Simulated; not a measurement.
# Si: a test of stability by relaxation, part 2 of 2

This session takes Si and sets out to disturb the structure and relax it again.

DFT LDA, scalar-relativistic, plane waves, PAW. Earlier steps stand in the parts before.

**7. The disturbance**

Cell sheared at random, sigma 0.1. Displacements in the unstrained cell, with the mean shift removed:

| atom | ux (Å) | uy (Å) | uz (Å) |
| --- | --- | --- | --- |
| Si1 | 0.000 | 0.000 | 0.000 |

Strain (xx, yy, zz, yz, xz, xy; engineering shear): (-0.0333, -0.1679, 0.2012, -0.0700, -0.1362, -0.0504).

**8. Single point of the disturbed structure**

input.yaml reads:

```yaml
crystal:
  lattice:
    - [2.5215528723, -0.0657141622, -0.1776833936]
    - [-1.31768657, 1.9126762821, 0.0097612965]
    - [-0.1683015886, -0.0864927295, 2.9678530485]
  atoms:
    - { symbol: Si, position: [0.0, 0.0, 0.0] }
basis:
  ecutwfc: 420
kpoints:
  mp_grid: { grid: [12, 12, 14] }
hamiltonian:
  xc: lda
scf:
  occupations: { method: gaussian, width: 0.15 }
output:
  forces: true
  stress: true
  eigenvalues: true
  write_density: true
  write_potential: true
  elf: true
  volumetric_format: npy
```

Launch:

```bash
dft run input.yaml --threads 1 --pin off --max-ram 2560MiB --backend cpu --events-out ev --progress --plain --runs-dir out
```

What it wrote (excerpt; [...] marks lines left out):

```text
Warning: RAYON_NUM_THREADS=1 ignored (pool sized by the plan → 1); use --threads N
[...]
Pseudopotentials: kind: paw
Pseudopotential: Si, paw, valence charge 4, recommended cutoff 420 eV (normal), Si.paw
Functional definition: SPW92
[...]
Crystal: 1 atoms, lattice volume = 13.982 Å³
Basis set: ecut = 420 eV, 271 PW (Γ)
Bands: 6, of which v1, the nominal top of the filled ones, is band 2 counted from 1 (1 counted from 0)
Symmetry: 2 space group operations
Space group: P-1 (ITA 2), of the structure as read, at distance tolerance 2.4e-5 Å
k-points: 1012 of 2016
[...]
SCF iter   1: F=—  HF=-607.793055 eV  |F-HF|=—  |Δ(HF+E_count)|=         —  Δρ=5.10e-3  dr2=3.00e-3  ethr=1.77e-3  ⟨swp⟩=5.6  Hψ=59317  notcnv=0
[...]
SCF iter   6: F=-607.792013 eV  HF=-607.792013 eV  |F-HF|=1.97e-9  |Δ(HF+E_count)|=   3.11e-8  Δρ=4.29e-6  dr2=3.30e-9  ethr=2.36e-9  ⟨swp⟩=5.7  Hψ=26633  notcnv=0
[...]
SCF converged after 6 iterations
Free energy (F): -607.792013 eV
[...]
E sigma→0 (E₀):  -607.789652 eV
Entropy (-TS):   -0.004722 eV (-4.722 meV/atom)
Fermi energy:    10.670794 eV
[...]
--- Forces (eV/Å), atoms counted from 1 ---
  atom   1  Si     0.00000000     0.00000000     0.00000000
[...]
--- Stress (GPa, compression-positive) ---
       28.487798       9.104315      -0.881682
        9.104315      48.082772      -2.153491
       -0.881682      -2.153491     -12.015105
  P = ⅓ Tr σ = 21.5185 GPa (215.185 kbar)
--- Band table (eV; the first three rows and the last of 1012) ---
  k-point 0: bands = ["-4.4153", "11.2686", "14.0815", "22.9672", "24.6339", "28.4671"]
[...]
```

Run time: 7.8 s. Hardware: 1 thread of Arm Neoverse V2, shared host; peak memory 0.38 GiB.

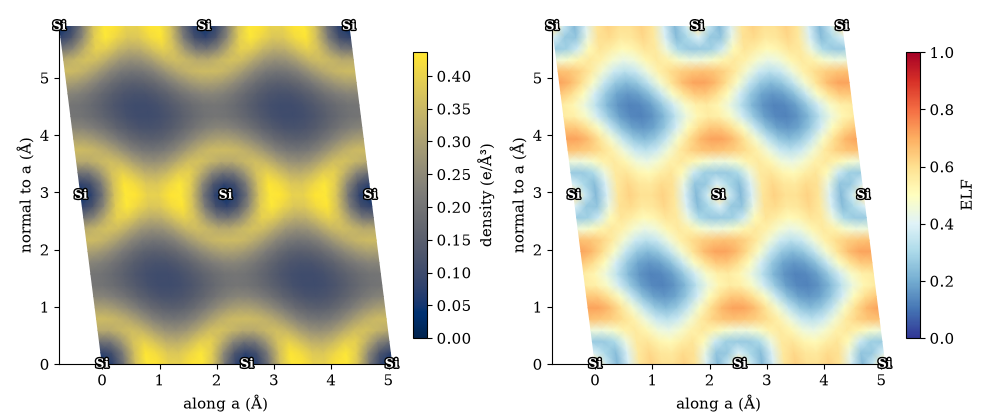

Density (left) and ELF (right) in a lattice plane of the grid's cell (edges 2.53 and 2.97 Å, at 0.000 of the third edge), which holds Si. Only atoms in the plane are labelled. Both are smooth fields of the valence electrons: close to the nuclei they are not physical.

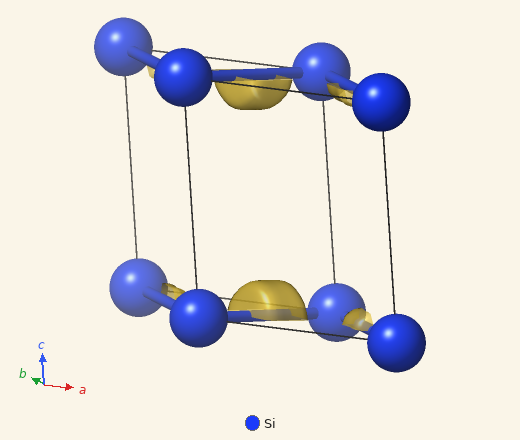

Surface of ELF = 0.75, drawn in one cell.

Maxima of ELF outside the ion cores: 0.81 on the Si–Si line, 1.1 Å from Si.

**9. Relaxing from there**

input.yaml, as its differences from that of step 8:

```diff
@@ -23 +23,6 @@
   volumetric_format: npy
+relax:
+  adjacent_minimum: "off"
+  f_tol: 0.01
+  max_steps: 80
+  cell: { stress_tol: 0.1 }
```

Launch:

```bash
dft run input.yaml --threads 1 --pin off --max-ram 2560MiB --backend cpu --events-out ev --progress --plain --runs-dir out
```

What it wrote:

```text
Warning: RAYON_NUM_THREADS=1 ignored (pool sized by the plan → 1); use --threads N
Engine: dft, aarch64-unknown-linux-gnu
Pseudopotentials: kind: paw
Pseudopotential: Si, paw, valence charge 4, recommended cutoff 420 eV (normal), Si.paw
Functional definition: SPW92
  exchange = slater_x
  correlation = pw_c
Crystal: 1 atoms, lattice volume = 13.982 Å³
Basis set: ecut = 420 eV, 271 PW (Γ)
Bands: 6, of which v1, the nominal top of the filled ones, is band 2 counted from 1 (1 counted from 0)
Symmetry: 2 space group operations
Space group: P-1 (ITA 2), of the structure as read, at distance tolerance 2.4e-5 Å
k-points: 1012 of 2016
Non-local potential: Si, projectors of the file, l = 0: 2, l = 1: 2, l = 2: 2
PAW form: soft (Blöchl's): semilocal exchange-correlation on the pseudo side does not see the compensation charge
PAW frozen core: Si, regenerated for the run's functional, and the local potential with it (the file was generated under x = pbe(κ = 0.804, μ = 0.2195149727645171), c = pbe(β = 0.06672455060314922))
PAW one-centre angular grid: Si, 110 points (default); XC on 64 Gauss nodes
Initial density: superposition of atomic densities (neutral atoms: chi_scale 0, normalization atom), corrected by the library's trained network
Initial wavefunctions: pseudopotential atomic-orbital guess
Functional: x = slater, c = lda
SCF iter   1: F=—  HF=-607.793055 eV  |F-HF|=—  |Δ(HF+E_count)|=         —  Δρ=5.10e-3  dr2=3.00e-3  ethr=1.77e-3  ⟨swp⟩=5.6  Hψ=59317  notcnv=0
preconditioner: auto → none  [metal: Δε(μ)=0.006 eV  Ē_g=14.665 eV  σ=0.150 eV  W_gap=0.02  n_scr=2 (ndim 8)  ℏωp=19.9 eV  f_vac=0.000  D(μ)=0.42/eV (n_scr^D=2)  sad-step TF]
SCF iter   2: F=—  HF=-607.792465 eV  |F-HF|=—  |Δ(HF+E_count)|=   5.90e-4  Δρ=3.12e-3  dr2=1.25e-3  ethr=7.51e-5  ⟨swp⟩=1.0  Hψ=14180  notcnv=0
SCF iter   3: F=—  HF=-607.792043 eV  |F-HF|=—  |Δ(HF+E_count)|=   4.22e-4  Δρ=6.96e-4  dr2=8.59e-5  ethr=3.14e-5  ⟨swp⟩=2.2  Hψ=7604  notcnv=0
SCF iter   4: F=—  HF=-607.792015 eV  |F-HF|=—  |Δ(HF+E_count)|=   2.76e-5  Δρ=2.17e-4  dr2=8.08e-6  ethr=2.15e-6  ⟨swp⟩=1.2  Hψ=6395  notcnv=0
iter 5 did not close the SCF: its close was put off for the readings that it lacked (scf_convergence_deferred on its scf_iter line)
SCF iter   5: F=-607.792013 eV  HF=-607.792013 eV  |F-HF|=5.46e-8  |Δ(HF+E_count)|=   2.35e-6  Δρ=2.42e-5  dr2=9.44e-8  ethr=2.02e-7  ⟨swp⟩=2.0  Hψ=7602  notcnv=0
SCF iter   6: F=-607.792013 eV  HF=-607.792013 eV  |F-HF|=1.97e-9  |Δ(HF+E_count)|=   3.11e-8  Δρ=4.29e-6  dr2=3.30e-9  ethr=2.36e-9  ⟨swp⟩=5.7  Hψ=26633  notcnv=0
SCF 1 converged in 6 iterations: F = -607.792013 eV  dr2 = 3.30e-9
relax step   1: F+E_penalty+E_count = -607.79201299 eV  Δ(F+E_penalty+E_count) = +0.000e0 eV  max|allowed force component| = 0.000e0 eV/Å  Δτ_max = 0.0000 Å  P = +21.518 GPa  Ω = 13.982 Å³  (6 SCF iters, dr2 threshold 1.00e-7 eV, accepted)
Crystal: 1 atoms, lattice volume = 14.102 Å³
Basis set: ecut = 420 eV, 275 PW (Γ)
Initial density: handed on by an earlier stage of this run
Initial wavefunctions: those handed on with the density
iter 1 solved again at ethr=4.35e-4 eV; its pass at ethr=3.10e-3 eV (dr2=1.74e-2 eV) is discarded
SCF iter   1: F=—  HF=-608.041109 eV  |F-HF|=—  |Δ(HF+E_count)|=         —  Δρ=9.94e-3  dr2=1.71e-2  ethr=4.35e-4  ⟨swp⟩=1.0  Hψ=68232  notcnv=0
preconditioner: auto → none  [metal: Δε(μ)=0.002 eV  Ē_g=14.365 eV  σ=0.150 eV  W_gap=0.01  n_scr=0 (ndim 8)  ℏωp=19.8 eV  f_vac=0.000  D(μ)=0.44/eV (n_scr^D=2)]
SCF iter   2: F=—  HF=-608.034531 eV  |F-HF|=—  |Δ(HF+E_count)|=   6.58e-3  Δρ=2.90e-3  dr2=1.20e-3  ethr=4.28e-4  ⟨swp⟩=1.2  Hψ=6439  notcnv=0
SCF iter   3: F=—  HF=-608.034057 eV  |F-HF|=—  |Δ(HF+E_count)|=   4.74e-4  Δρ=3.37e-4  dr2=1.29e-5  ethr=3.01e-5  ⟨swp⟩=1.8  Hψ=7599  notcnv=0
SCF iter   4: F=—  HF=-608.034052 eV  |F-HF|=—  |Δ(HF+E_count)|=   5.12e-6  Δρ=3.00e-5  dr2=6.55e-8  ethr=2.50e-9  ⟨swp⟩=7.4  Hψ=44008  notcnv=0
SCF iter   5: F=-608.034052 eV  HF=-608.034052 eV  |F-HF|=1.81e-10  |Δ(HF+E_count)|=   1.01e-8  Δρ=3.13e-6  dr2=9.08e-10  ethr=1.64e-9  ⟨swp⟩=5.0  Hψ=25490  notcnv=0
SCF 2 converged in 5 iterations: F = -608.034052 eV  dr2 = 9.08e-10
relax step   2: F+E_penalty+E_count = -608.03405198 eV  Δ(F+E_penalty+E_count) = -2.420e-1 eV  max|allowed force component| = 0.000e0 eV/Å  Δτ_max = 0.0000 Å  P = +12.474 GPa  Ω = 14.102 Å³  energy of the carried Pulay correction = -1.145e-4 eV  (5 SCF iters, dr2 threshold 1.00e-7 eV, accepted)
Crystal: 1 atoms, lattice volume = 14.219 Å³
Basis set: ecut = 420 eV, 273 PW (Γ)
iter 1 solved again at ethr=4.29e-4 eV; its pass at ethr=3.10e-3 eV (dr2=1.72e-2 eV) is discarded
SCF iter   1: F=—  HF=-608.227279 eV  |F-HF|=—  |Δ(HF+E_count)|=         —  Δρ=1.00e-2  dr2=1.71e-2  ethr=4.29e-4  ⟨swp⟩=1.0  Hψ=67267  notcnv=0
preconditioner: auto → none  [metal: Δε(μ)=0.003 eV  Ē_g=14.169 eV  σ=0.150 eV  W_gap=0.01  n_scr=0 (ndim 8)  ℏωp=19.7 eV  f_vac=0.000  D(μ)=0.43/eV (n_scr^D=0)]
SCF iter   2: F=—  HF=-608.220865 eV  |F-HF|=—  |Δ(HF+E_count)|=   6.41e-3  Δρ=3.04e-3  dr2=1.39e-3  ethr=4.28e-4  ⟨swp⟩=1.1  Hψ=6224  notcnv=0
SCF iter   3: F=—  HF=-608.220352 eV  |F-HF|=—  |Δ(HF+E_count)|=   5.13e-4  Δρ=2.63e-4  dr2=7.82e-6  ethr=3.48e-5  ⟨swp⟩=1.8  Hψ=7772  notcnv=0
SCF iter   4: F=—  HF=-608.220350 eV  |F-HF|=—  |Δ(HF+E_count)|=   1.34e-6  Δρ=3.28e-5  dr2=8.79e-8  ethr=2.50e-9  ⟨swp⟩=7.0  Hψ=43133  notcnv=0
SCF iter   5: F=-608.220350 eV  HF=-608.220350 eV  |F-HF|=1.75e-10  |Δ(HF+E_count)|=   1.04e-8  Δρ=2.75e-6  dr2=7.92e-10  ethr=2.20e-9  ⟨swp⟩=5.1  Hψ=25424  notcnv=0
SCF 3 converged in 5 iterations: F = -608.220350 eV  dr2 = 7.92e-10
relax step   3: F+E_penalty+E_count = -608.22035028 eV  Δ(F+E_penalty+E_count) = -1.863e-1 eV  max|allowed force component| = 0.000e0 eV/Å  Δτ_max = 0.0000 Å  P = +6.440 GPa  Ω = 14.219 Å³  energy of the carried Pulay correction = -2.222e-4 eV  (5 SCF iters, dr2 threshold 1.00e-7 eV, accepted)
[... from here on, the SCF cycles and remarks between the steps are left out ...]
relax step   4: F+E_penalty+E_count = -608.34617504 eV  Δ(F+E_penalty+E_count) = -1.258e-1 eV  max|allowed force component| = 0.000e0 eV/Å  Δτ_max = 0.0000 Å  P = +4.389 GPa  Ω = 14.157 Å³  energy of the carried Pulay correction = -2.571e-4 eV  (5 SCF iters, dr2 threshold 1.00e-7 eV, accepted)
relax step   5: F+E_penalty+E_count = -608.40638232 eV  Δ(F+E_penalty+E_count) = -6.021e-2 eV  max|allowed force component| = 0.000e0 eV/Å  Δτ_max = 0.0000 Å  P = +1.929 GPa  Ω = 14.350 Å³  energy of the carried Pulay correction = -3.842e-4 eV  (5 SCF iters, dr2 threshold 1.00e-7 eV, accepted)
relax step   6: F+E_penalty+E_count = -608.42348083 eV  Δ(F+E_penalty+E_count) = -1.710e-2 eV  max|allowed force component| = 0.000e0 eV/Å  Δτ_max = 0.0000 Å  P = -2.672 GPa  Ω = 14.942 Å³  energy of the carried Pulay correction = -6.381e-4 eV  (5 SCF iters, dr2 threshold 1.00e-7 eV, accepted)
relax step   7: F+E_penalty+E_count = -608.42573558 eV  Δ(F+E_penalty+E_count) = -2.255e-3 eV  max|allowed force component| = 0.000e0 eV/Å  Δτ_max = 0.0000 Å  P = -0.155 GPa  Ω = 14.657 Å³  energy of the carried Pulay correction = -5.032e-4 eV  (4 SCF iters, dr2 threshold 1.00e-7 eV, accepted)
relax step   8: F+E_penalty+E_count = -608.42628337 eV  Δ(F+E_penalty+E_count) = -5.478e-4 eV  max|allowed force component| = 0.000e0 eV/Å  Δτ_max = 0.0000 Å  P = +1.049 GPa  Ω = 14.460 Å³  energy of the carried Pulay correction = -4.619e-4 eV  (4 SCF iters, dr2 threshold 1.00e-7 eV, accepted)
relax step   9: F+E_penalty+E_count = -608.42739422 eV  Δ(F+E_penalty+E_count) = -1.111e-3 eV  max|allowed force component| = 0.000e0 eV/Å  Δτ_max = 0.0000 Å  P = -0.211 GPa  Ω = 14.627 Å³  energy of the carried Pulay correction = -5.134e-4 eV  (3 SCF iters, dr2 threshold 1.00e-7 eV, accepted)
relax step  10: F+E_penalty+E_count = -608.42745364 eV  Δ(F+E_penalty+E_count) = -5.942e-5 eV  max|allowed force component| = 0.000e0 eV/Å  Δτ_max = 0.0000 Å  P = +0.031 GPa  Ω = 14.614 Å³  energy of the carried Pulay correction = -5.009e-4 eV  (3 SCF iters, dr2 threshold 1.00e-7 eV, accepted)
relax step  11: F+E_penalty+E_count = -608.42750594 eV  Δ(F+E_penalty+E_count) = -5.230e-5 eV  max|allowed force component| = 0.000e0 eV/Å  Δτ_max = 0.0000 Å  P = +0.001 GPa  Ω = 14.609 Å³  energy of the carried Pulay correction = -5.027e-4 eV  (3 SCF iters, dr2 threshold 1.00e-7 eV, accepted)
relax step  12: F+E_penalty+E_count = -608.43181414 eV  Δ(F+E_penalty+E_count) = -4.308e-3 eV  max|allowed force component| = 0.000e0 eV/Å  Δτ_max = 0.0000 Å  P = +0.209 GPa  Ω = 14.609 Å³  stress off target by 4.74e-1 GPa  SCF on the basis re-selected at this cell (its energy is not comparable with the rows above)  (4 SCF iters)
relax step  13: F+E_penalty+E_count = -608.43184416 eV  Δ(F+E_penalty+E_count) = -3.002e-5 eV  max|allowed force component| = 0.000e0 eV/Å  Δτ_max = 0.0000 Å  P = +0.022 GPa  Ω = 14.633 Å³  energy of the carried Pulay correction = -6.373e-6 eV  (3 SCF iters, dr2 threshold 1.00e-7 eV, accepted)
iter 1 solved again at ethr=9.76e-8 eV; its pass at ethr=3.10e-3 eV (dr2=3.90e-6 eV) is discarded
SCF iter   1: F=—  HF=-608.431850 eV  |F-HF|=—  |Δ(HF+E_count)|=         —  Δρ=5.62e-6  dr2=2.12e-9  ethr=9.76e-8  ⟨swp⟩=2.9  Hψ=75092  notcnv=0
SCF iter   2: F=—  HF=-608.431850 eV  |F-HF|=—  |Δ(HF+E_count)|=   9.66e-8  Δρ=2.74e-6  dr2=4.76e-10  ethr=5.30e-11  ⟨swp⟩=1.8  Hψ=7217  notcnv=0
SCF iter   3: F=-608.431850 eV  HF=-608.431850 eV  |F-HF|=7.96e-13  |Δ(HF+E_count)|=  8.97e-11  Δρ=1.16e-7  dr2=5.04e-13  ethr=1.00e-12  ⟨swp⟩=3.9  Hψ=21630  notcnv=0
SCF 14 converged in 3 iterations: F = -608.431850 eV  dr2 = 5.04e-13
relax step  14: F+E_penalty+E_count = -608.43185034 eV  Δ(F+E_penalty+E_count) = -6.180e-6 eV  max|allowed force component| = 0.000e0 eV/Å  Δτ_max = 0.0000 Å  P = +0.022 GPa  Ω = 14.633 Å³  stress off target by 7.18e-2 GPa  SCF on the basis re-selected at this cell (its energy is not comparable with the rows above)  (3 SCF iters)
basis re-selected at this cell: Δ(F+E_penalty+E_count) = -6.180e-6 eV, ΔP = +0.000 GPa vs the last step (what re-selecting the basis moved, of the pressure what is left beyond the Pulay correction that the steps carried, after the strain that the cell walked since its last selection, with what the two solves' SCF thresholds leave and, on support functions, any second-order correction that the steps lacked; it is no measure of the basis error at this ecutwfc). This SCF's stress stands 7.18e-2 GPa from its target on what of the cell is left free (relax.cell.stress_tol is 1.00e-1 GPa) and its largest allowed force component is 0.00e0 eV/Å (relax.f_tol is 1.00e-2 eV/Å): within both
SCF converged after 3 iterations
Free energy (F): -608.431850 eV
Harris-Foulkes:  -608.431850 eV  (|F-HF|=7.96e-13)
Internal energy: -608.429262 eV  (E = F + TS)
E sigma→0 (E₀):  -608.430556 eV
Entropy (-TS):   -0.002589 eV (-2.589 meV/atom)
Fermi energy:    10.126344 eV
--- Per-component energies (eV) ---
  E_band       = 17.877439
  E_kinetic    = 41.875233
  E_local      = -1.820346  (includes V_loc(G=0)·N_el)
  E_nonlocal   = 26.655108
  E_hartree    = 1.106558
  E_xc         = -55.849489
  E_vxc        = -48.470146  (∫ρ·V_xc dr)
  E_paw        = -485.809583  (= ΣΔE_a)
  E_vpaw       = -2.575532  (= ΣTr[D̂ρ^β])
  E_aug_tail   = 0.000006  (compensation charges beyond the density's cutoff)
  E_ewald      = -134.671080
  E_core_change = 0.084331  (= ΣΔE_core)
  E_smearing   = -0.002589  (= −TS)
  E_closure    = 0.000000  (closes the sum)
  Σ components = -608.431850   (vs F -608.431850, Δ=0.00e0)
--- Forces (eV/Å), atoms counted from 1 ---
  atom   1  Si     0.00000000     0.00000000     0.00000000
  max |Σ_I F_I| component: 0.00e0 eV/Å
--- Stress (GPa, compression-positive) ---
        0.027985      -0.045753       0.003127
       -0.045753       0.024036       0.003932
        0.003127       0.003932       0.015341
  P = ⅓ Tr σ = 0.0225 GPa (0.225 kbar)
--- Band table (eV; the first three rows and the last of 1012) ---
  k-point 0: bands = ["-4.0473", "17.6592", "18.2294", "19.4803", "20.6560", "21.1185"]
  k-point 1: bands = ["-3.9266", "15.2877", "19.5749", "20.5142", "20.7499", "21.2155"]
  k-point 2: bands = ["-3.5654", "12.6969", "19.8580", "21.0305", "21.5007", "22.7149"]
  k-point 1011: bands = ["7.1219", "7.6720", "7.8137", "11.4456", "19.5644", "22.9977"]
--- Relaxed structure (12 steps of the walk, 12 accepted, 2 SCFs on fresh bases) ---
  F+E_penalty+E_count = -608.43185034 eV   max|allowed force component| = 0.000e0 eV/Å   (the final SCF, on the basis selected at the relaxed cell)
  cell:  # Å, volume = 14.6332 Å³
    - [2.71922146818487, 0.0033471527437971558, 0.004170220993841761]
    - [-1.361499476512097, 2.1924175688552276, -0.0029654786503294367]
    - [-0.0038490736005110104, 0.0008888911046506243, 2.4526666785298206]
  atoms:
    - { symbol: Si, position: [0.0, 0.0, 0.0] }
```

It took 1.7 min on 1 thread of Arm Neoverse V2, shared host; peak memory 0.42 GiB.

Relaxation path:

| step | E - E(step 1) (eV/cell) | largest force component (eV/Å) | pressure (GPa) | volume (Å³) |
| --- | --- | --- | --- | --- |
| 1 | 0.0000 | 0.0000 | 21.52 | 13.98 |
| 2 | -0.2420 | 0.0000 | 12.47 | 14.10 |
| 3 | -0.4283 | 0.0000 | 6.44 | 14.22 |
| 4 | -0.5542 | 0.0000 | 4.39 | 14.16 |
| 5 | -0.6144 | 0.0000 | 1.93 | 14.35 |
| 6 | -0.6315 | 0.0000 | -2.67 | 14.94 |
| 7 | -0.6337 | 0.0000 | -0.15 | 14.66 |
| 8 | -0.6343 | 0.0000 | 1.05 | 14.46 |
| 9 | -0.6354 | 0.0000 | -0.21 | 14.63 |
| 10 | -0.6354 | 0.0000 | 0.03 | 14.61 |
| 11 | -0.6355 | 0.0000 | 0.00 | 14.61 |
| 12 | -0.6398 | 0.0000 | 0.21 | 14.61 |
| 13 | -0.6398 | 0.0000 | 0.02 | 14.63 |
| 14 | -0.6398 | 0.0000 | 0.02 | 14.63 |

Step 1 is the start. Steps 12, 14 each repeat the geometry before them on a plane-wave basis chosen anew, so the energy can jump there without any move.

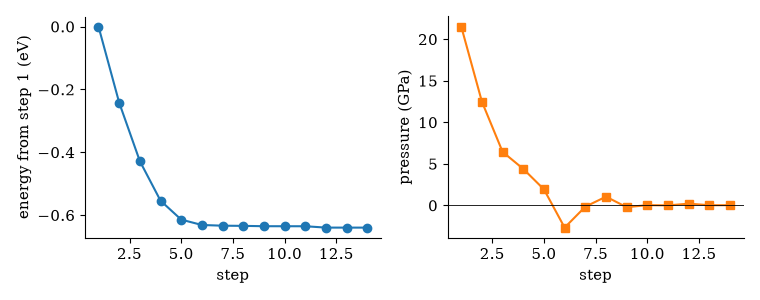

Energy and pressure along the relaxation.

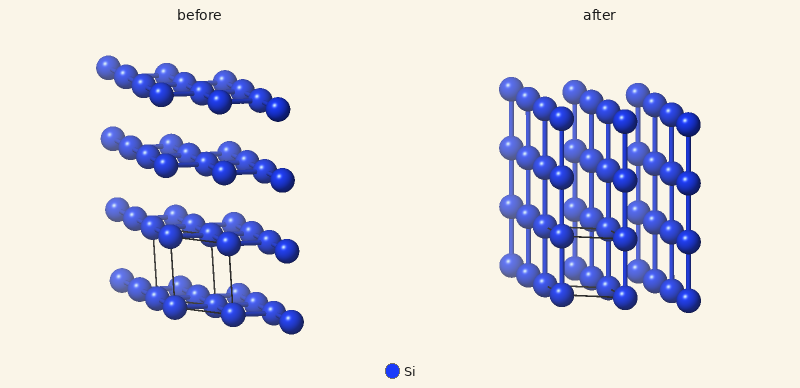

The structure before (left) and after (right) the relaxation, drawn at the same scale.

|  | before | after | change |
| --- | --- | --- | --- |
| a (Å) | 2.529 | 2.719 | +7.5 % |
| b (Å) | 2.323 | 2.581 | +11.1 % |
| c (Å) | 2.974 | 2.453 | -17.5 % |
| α (°) | 89.29 | 90.00 | +0.8 % |
| β (°) | 97.23 | 90.00 | -7.4 % |
| γ (°) | 125.97 | 121.77 | -3.3 % |
| volume (Å³/atom) | 13.98 | 14.63 | +4.7 % |
| shortest distance (Å) | 2.211 | 2.453 | +10.9 % |
| space group (0.01 Å) | P-1 | Cmmm | changed |

Axes a, b and c in the maps are those of this run's conventional cell (a, b, c = 2.719, 4.388, 2.453 Å).

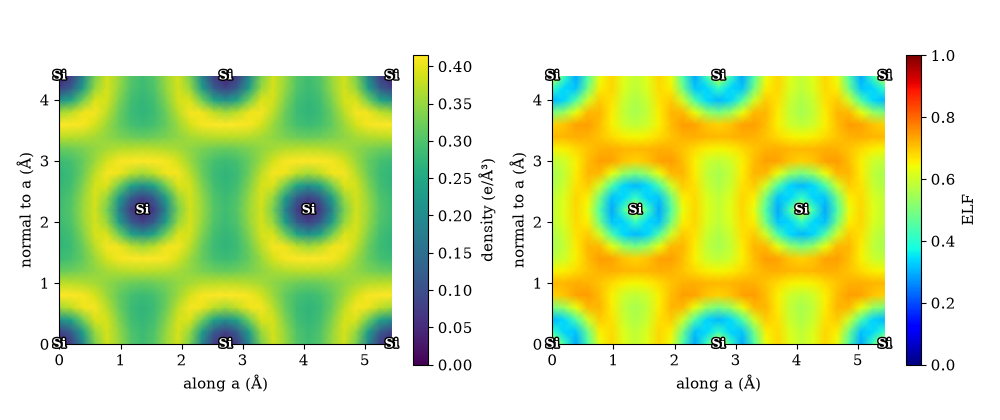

Density (left) and ELF (right) in a lattice plane of the grid's cell (edges 2.72 and 4.39 Å, at 0.000 of the third edge), which holds Si. Only atoms in the plane are labelled. Both are smooth fields of the valence electrons: close to the nuclei they are not physical.

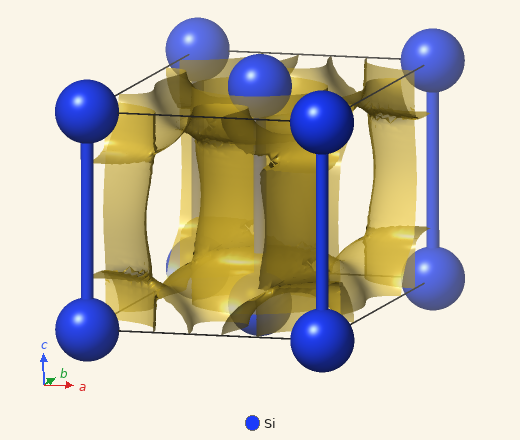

Surface of ELF = 0.62, drawn in one cell.

Outside the cores ELF peaks at 0.90 on the Si–Si line, 1.0 Å from Si; 0.68 in the shell around Si, 1.0 Å from Si.

**10. What came out**

This closing draws on all 2 parts. Changes of volume or cell count from the first structure of part 1.

| quantity | value |
| --- | --- |
| cost of the disturbance (test of stability by relaxation, step 3) | 1.0 meV/atom |
| end of the relaxation, from the reference (test of stability by relaxation, step 3) | -0.1 meV/atom |
| final space group (test of stability by relaxation, step 3) | P6/mmm (tolerance 0.05 Å; reference P6/mmm) |
| volume change (test of stability by relaxation, step 3) | +0.00 % |
| cost of the disturbance (test of stability by relaxation, step 7) | 635.9 meV/atom |
| end of the relaxation, from the reference (test of stability by relaxation, step 7) | -3.9 meV/atom |
| final space group (test of stability by relaxation, step 7) | Cmmm (tolerance 0.05 Å; reference P6/mmm) |
| volume change (test of stability by relaxation, step 7) | +0.51 % |

Test of stability by relaxation, step 3: it comes back to the reference (within 1.5 meV/atom), so the structure resists this disturbance. Test of stability by relaxation, step 7: it ends 3.9 meV/atom below the reference in Cmmm: the more symmetric structure was not the lowest nearby.
